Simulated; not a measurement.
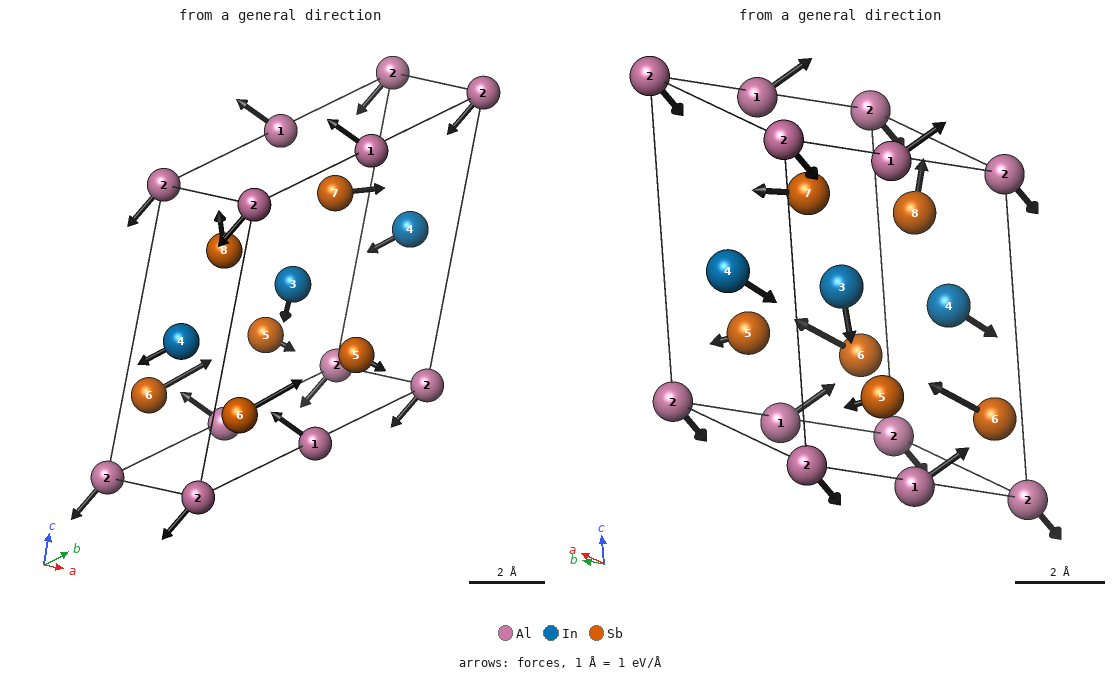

Crystal structure, spheres-only style, seen from two general directions. The edges of the cell (the run's own, in a reduced setting) are marked. The arrows are the computed forces on the atoms.

System: AlInSb$_{2}$. Run with DFT PBEsol, scalar-relativistic, plane waves, PAW and these settings: a basis cut at 420 eV, k-points about 0.25 Å⁻¹ apart, Gaussian smearing of 0.05 eV, no spin polarisation.

### Are the atoms in equilibrium?

No. The atoms still feel forces of up to about 1.5 eV/Å, far above a usual threshold of 0.01 to 0.03 eV/Å.

### Which atom has the biggest force on it?

Sb6, about 1.5 eV/Å.

### Mean force by element?

Mean magnitudes: about Al 1.1 eV/Å, In 0.88 eV/Å, Sb 0.92 eV/Å.

The cell started as a structure listed in the Materials Project. The cell was then strained or its atoms displaced on purpose. It was run through an electronic-structure code as a DFT input.

Cost: the PBEsol single point behind this (8 atoms in its input) took 29 s on 2 threads of Intel Xeon 6975P-C (Granite Rapids), with a peak memory of 0.83 GiB. The host was shared with other jobs. The program was a development build.
